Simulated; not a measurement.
# Geometry relaxation, with input and output: GeH$_{5}$Se

The run: geometry relaxation of GeH$_{5}$Se, multiplicity 2. Method and program: UKS PBE0-D4/def2-SVP.

The input holds or restrains some coordinates. Figures and captions count atoms from 1; the log counts them from 0 in places.

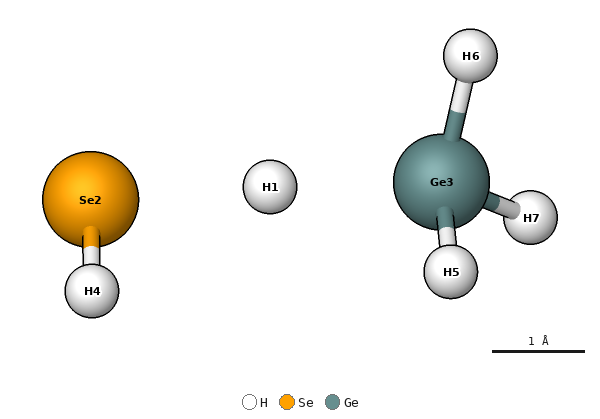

Figure 1. The starting structure (ball-and-stick view, seen at a tilt; atoms are numbered from 1 in the order of the input). Sticks mark near contacts. Bond lengths as drawn: Ge–H 1.50 Å and H–Se 1.44 Å.

Input:
```yaml
crystal:
  periodic: [false, false, false]
  atoms:
    - {symbol: H, position_ang: [-0.612200, -0.166800, -0.621500]}
    - {symbol: Se, position_ang: [-1.276500, -1.248900, -2.157400]}
    - {symbol: Ge, position_ang: [0.274300, 0.647100, 0.959800]}
    - {symbol: H, position_ang: [0.078400, -1.735600, -2.250900]}
    - {symbol: H, position_ang: [1.693100, 0.149300, 0.981300]}
    - {symbol: H, position_ang: [-0.432100, 0.206900, 2.209400]}
    - {symbol: H, position_ang: [0.275000, 2.148000, 0.879200]}
basis:
  gaussian: {orbitals: def2-SVP}
magnetization: {spin_polarized: true, initial_magnetization: 1}
hamiltonian: {xc: pbe0, dispersion: d4}
relax: {f_tol: 0.04, max_steps: 150, escape_saddle: false, constraints: [{distance: [0, 2]}, {distance: [0, 1]}]}
```

Launched with:
```bash
dft run in.yaml --threads 4 --pin off --events-out ev --progress --plain --max-ram 9574MiB
```

The program's output:
```
Functional definition: PBE0
  name "PBE0"
  cite "Adamo & Barone, J. Chem. Phys. 110, 6158 (1999) doi:10.1063/1.478522"
  cite "Perdew, Burke & Ernzerhof, Phys. Rev. Lett. 77, 3865 (1996) doi:10.1103/PhysRevLett.77.3865"
  parent pbe
  parameter a = 0.25
  parameter kappa = 0.804
  parameter beta = 0.06672455060314922
  exchange = (1 - a)*pbe_x(kappa = kappa, mu = beta*pi^2/3) + a*exact_x
  correlation = pbe_c(beta = beta)
952 factors; integrals over basis functions are off by at most 3.7e-4 eV
mean field evaluation 1: about -121916.6991 eV, gradient 1.0e1 eV
mean field evaluation 2: about -121916.8261 eV, gradient 9.6e0 eV
mean field evaluation 4: about -121917.0722 eV, gradient 3.8e-1 eV
mean field evaluation 8: about -121917.0785 eV, gradient 6.3e-2 eV
mean field evaluation 16: about -121917.0786 eV, gradient 7.0e-5 eV
mean field -121917.07856548 eV, -4480.3699989175 hartree, gradient 2.0e-6 eV, S^2 0.762614; 2 other end points of the search recorded, 0 dependent functions left out
the calculation of the forces begins
reference -121917.07859090 eV, -4480.3699998517 hartree; 36, 35 occupied and 53, 54 virtual orbitals, 952 factors
relax step   1: F+E_penalty+E_count = -121917.16572688 eV  Δ(F+E_penalty+E_count) = +0.000e0 eV  max|allowed force component| = 6.486e-1 eV/Å  Δτ_max = 0.0000 Å  (69 SCF iters, accepted)
  distance H 0 - Ge 2 held at 1.987165 Å   reaction = +1.7935e0 eV/Å
  distance H 0 - Se 1 held at 1.992793 Å   reaction = +1.0104e0 eV/Å
these checks for a lower state are left out or cut short: starts, cluster_reference, orbital_swaps, neighbouring_geometries, increment
952 factors; integrals over basis functions are off by at most 4.1e-4 eV
mean field evaluation 32: about -121917.1282 eV, gradient 4.5e-2 eV
mean field -121917.13203876 eV, -4480.3719640241 hartree, gradient 1.4e-5 eV, S^2 0.762005; 0 other end points of the search recorded, 0 dependent functions left out
the calculation of the forces begins
reference -121917.13206392 eV, -4480.3719649488 hartree; 36, 35 occupied and 53, 54 virtual orbitals, 952 factors
relax step   2: F+E_penalty+E_count = -121917.22024299 eV  Δ(F+E_penalty+E_count) = -5.452e-2 eV  max|allowed force component| = 2.025e-1 eV/Å  Δτ_max = 0.1270 Å  (35 SCF iters, accepted)
  distance H 0 - Ge 2 held at 1.987165 Å   reaction = +1.7460e0 eV/Å
  distance H 0 - Se 1 held at 1.992793 Å   reaction = +9.8818e-1 eV/Å
these checks for a lower state are left out or cut short: starts, cluster_reference, orbital_swaps, neighbouring_geometries, increment
952 factors; integrals over basis functions are off by at most 4.1e-4 eV
mean field -121917.14373561 eV, -4480.3723938755 hartree, gradient 2.9e-5 eV, S^2 0.762313; 0 other end points of the search recorded, 0 dependent functions left out
the calculation of the forces begins
reference -121917.14376087 eV, -4480.3723948037 hartree; 36, 35 occupied and 53, 54 virtual orbitals, 952 factors
relax step   3: F+E_penalty+E_count = -121917.23132458 eV  Δ(F+E_penalty+E_count) = -1.108e-2 eV  max|allowed force component| = 7.081e-2 eV/Å  Δτ_max = 0.1157 Å  (33 SCF iters, accepted)
  distance H 0 - Ge 2 held at 1.987165 Å   reaction = +1.6873e0 eV/Å
  distance H 0 - Se 1 held at 1.992793 Å   reaction = +9.9954e-1 eV/Å
these checks for a lower state are left out or cut short: starts, cluster_reference, orbital_swaps, neighbouring_geometries, increment
952 factors; integrals over basis functions are off by at most 4.1e-4 eV
mean field -121917.14586046 eV, -4480.3724719624 hartree, gradient 2.8e-5 eV, S^2 0.762262; 0 other end points of the search recorded, 0 dependent functions left out
the calculation of the forces begins
reference -121917.14588576 eV, -4480.3724728921 hartree; 36, 35 occupied and 53, 54 virtual orbitals, 952 factors
relax step   4: F+E_penalty+E_count = -121917.23337420 eV  Δ(F+E_penalty+E_count) = -2.050e-3 eV  max|allowed force component| = 9.651e-3 eV/Å  Δτ_max = 0.0254 Å  (34 SCF iters, accepted)
  distance H 0 - Ge 2 held at 1.987165 Å   reaction = +1.6940e0 eV/Å
  distance H 0 - Se 1 held at 1.992793 Å   reaction = +9.9103e-1 eV/Å
952 factors; integrals over basis functions are off by at most 4.1e-4 eV
mean field evaluation 64: about -121917.1459 eV, gradient 1.1e-3 eV
```

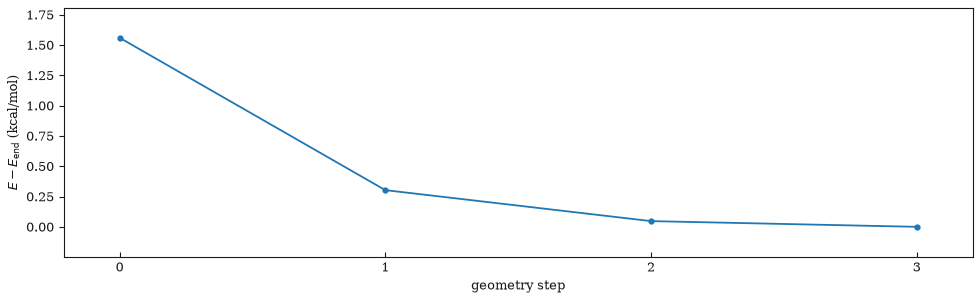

Figure 2. Progress of the restrained relaxation, step by step (the first geometry is step 0 here and step 1 in the log).

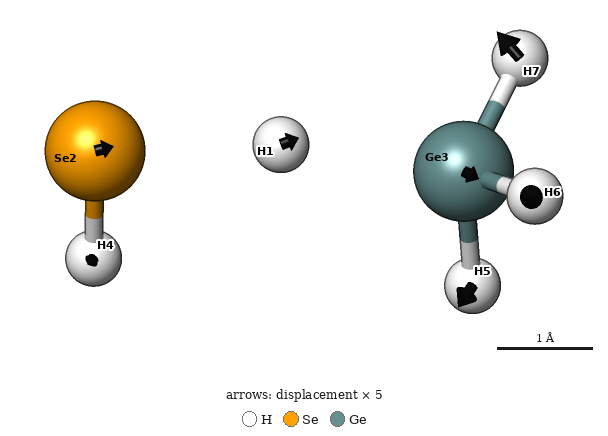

Figure 3. The starting structure with the displacements as black arrows, magnified 5 times (ball-and-stick view, seen at a tilt). The two geometries are laid on each other by the best rigid fit. H7 moves most after the best rigid fit: 0.076 Å. By element the largest moves are H 0.076 Å, Se 0.041 Å, Ge 0.038 Å. Among the contacts that change: Ge3–H6 1.501 → 1.534 Å, Ge3–H5 1.504 → 1.535 Å, Se2–H4 1.443 → 1.472 Å. Among the angles that change: H5–Ge3–H7 109.3° → 112.4°, H6–Ge3–H7 109.7° → 112.6°, H5–Ge3–H6 109.6° → 112.4°. Over 3 geometry steps the energy falls by 1.56 kcal/mol. The largest force component goes from 0.65 to 0.0097 eV/Å. (Atoms are counted from 1 in the order of the input.)

```
mean field -121917.14586046 eV, -4480.3724719624 hartree, gradient 2.8e-5 eV, S^2 0.762262; 3 other end points of the search recorded, 0 dependent functions left out
the calculation of the forces begins
reference -121917.14588576 eV, -4480.3724728921 hartree; 36, 35 occupied and 53, 54 virtual orbitals, 952 factors
Total energy: -121917.23339950 eV, -4480.3756889628 hartree
Atom 0 at    -0.610014    -0.136921    -0.593089 Å, force     0.439952     0.133379     0.588556 eV/Å
Atom 1 at    -1.275042    -1.224556    -2.124759 Å, force     0.328725     0.542113     0.763191 eV/Å
Atom 2 at     0.297043     0.652210     0.989107 Å, force    -0.767902    -0.682359    -1.346207 eV/Å
Atom 3 at     0.094607    -1.746127    -2.263390 Å, force     0.002650    -0.003515    -0.004870 eV/Å
Atom 4 at     1.733518     0.111444     0.956011 Å, force    -0.002911     0.002631     0.002332 eV/Å
Atom 5 at    -0.481667     0.168191     2.219408 Å, force    -0.000121     0.000379    -0.001180 eV/Å
Atom 6 at     0.241556     2.175759     0.816613 Å, force    -0.000394     0.007372    -0.001821 eV/Å
Dipole moment:     0.299969     0.165348     0.344091 e Å
```

Trajectory as extended XYZ (Å, eV, eV/Å), 4 frames, from step=1 to step=4:
```
7
Properties=species:S:1:pos:R:3:forces:R:3 step=1 energy=-121917.16573
H    -0.6122   -0.1668   -0.6215    0.3863   0.2258   0.6267
Se   -1.2765   -1.2489   -2.1574   -0.2805   0.7906   0.8484
Ge    0.2743    0.6471    0.9598   -0.7639  -0.7769  -1.4701
H     0.0784   -1.7356   -2.2509    0.6486  -0.2684  -0.0887
H     1.6931    0.1493    0.9813    0.5761  -0.3043  -0.1315
H    -0.4321    0.2069    2.2094   -0.4471  -0.2941   0.4459
H     0.2750    2.1480    0.8792   -0.1195   0.6273  -0.2307
7
Properties=species:S:1:pos:R:3:forces:R:3 step=2 energy=-121917.22024
H    -0.6833   -0.0727   -0.5744    0.6998  -0.0492   0.5409
Se   -1.2419   -1.2224   -2.1033    0.0745   0.5827   0.7031
Ge    0.3103    0.6436    0.9903   -0.9866  -0.5389  -1.4039
H     0.1210   -1.7487   -2.2398    0.1274   0.0069   0.0474
H     1.7417    0.0885    0.9308   -0.0519   0.0192   0.0026
H    -0.4867    0.1436    2.2044    0.0764   0.0475   0.0153
H     0.2389    2.1682    0.7919    0.0604  -0.0682   0.0946
7
Properties=species:S:1:pos:R:3:forces:R:3 step=3 energy=-121917.23133
H    -0.5938   -0.1408   -0.6017    0.3559   0.1686   0.6128
Se   -1.2776   -1.2271   -2.1260    0.3768   0.5457   0.7781
Ge    0.2907    0.6554    0.9897   -0.7164  -0.6733  -1.3560
H     0.0975   -1.7397   -2.2458   -0.0123  -0.0189  -0.0278
H     1.7237    0.1018    0.9347   -0.0234   0.0320   0.0350
H    -0.4834    0.1659    2.2241    0.0221   0.0168  -0.0460
H     0.2428    2.1844    0.8249   -0.0026  -0.0708   0.0040
7
Properties=species:S:1:pos:R:3:forces:R:3 step=4 energy=-121917.23337
H    -0.6100   -0.1369   -0.5931    0.4400   0.1334   0.5886
Se   -1.2750   -1.2246   -2.1248    0.3287   0.5421   0.7632
Ge    0.2970    0.6522    0.9891   -0.7679  -0.6824  -1.3462
H     0.0946   -1.7461   -2.2634    0.0027  -0.0035  -0.0049
H     1.7335    0.1114    0.9560   -0.0029   0.0026   0.0023
H    -0.4817    0.1682    2.2194   -0.0001   0.0004  -0.0012
H     0.2416    2.1758    0.8166   -0.0004   0.0074  -0.0018
```

Key numbers:

```tsv
quantity	value
outcome	converged under the restraints of the input
total energy	−121917.2334 eV
mean-field energy	−121917.1459 eV
dispersion energy	−0.0875 eV
⟨S²⟩	0.762
SCF solution under orbital rotations	stable
largest force (length of the vector) at the end, held atoms and coordinates included	1.693 eV/Å
dipole moment	2.33 D
hardware	4 threads of Arm Neoverse V1, 23 GiB of memory available, shared host
wall time	11 s (CPU time 40 s)
peak memory	0.28 GiB
```
